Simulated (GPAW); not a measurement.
# Match the bands to the compounds

PtS₂ and PtSe₂ in one structure type (P3̄m1), both from a PBE calculation by GPAW. They differ in one element alone, S and Se, which stand in one column of the periodic table. Each panel has its zero at its own valence-band top.

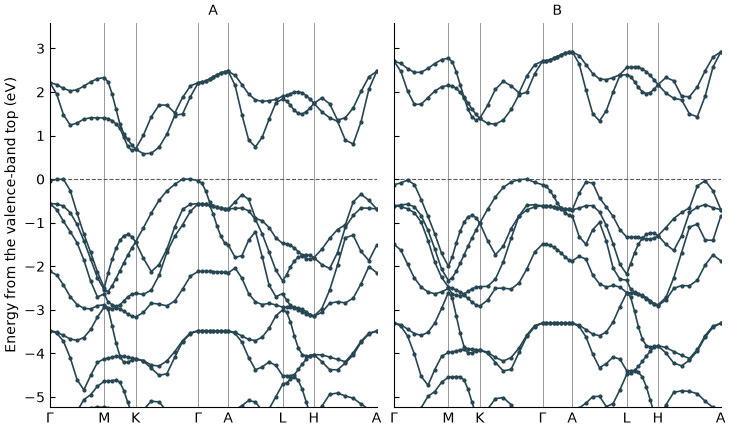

**Which panel shows which compound? The gap falls down the column in these runs.**

A is PtSe₂ and B is PtS₂.

```
compound  a (Å)  gap on the path (eV)      kind                                     valence top                               conduction bottom
    PtS₂   3.55                  1.26  indirect  between Γ and K (about 25 % of the way from Γ)  between K and Γ (about 25 % of the way from K)
   PtSe₂   3.72                  0.58  indirect  between Γ and K (about 12 % of the way from Γ)  between K and Γ (about 13 % of the way from K)
```

Both gaps are indirect on this path. Spin–orbit coupling is left out, which matters most for the heaviest of them.

Wall times in the study that this comes from, which may hold more runs than are used here (GPAW, PBE, 3 atoms, cutoff 450 eV), on shared hosts:

| run | formula | k-mesh | hardware | wall time |
| --- | --- | --- | --- | --- |
| SCF | PtS2 | 6×6×4 | 4 MPI ranks of AMD EPYC 7R32 (Zen 2) | 6.8 s |
| bands | PtS2 | – | 4 MPI ranks of AMD EPYC 7R32 (Zen 2) | 13 s |
| SCF | PtSe2 | 6×6×4 | 4 MPI ranks of Intel Xeon Platinum 8375C at 2.90GHz (Ice Lake) | 6.4 s |
| bands | PtSe2 | – | 4 MPI ranks of Intel Xeon Platinum 8375C at 2.90GHz (Ice Lake) | 9.2 s |

Each time is that of one step. Some steps read the files of earlier runs, which need not all be listed here.
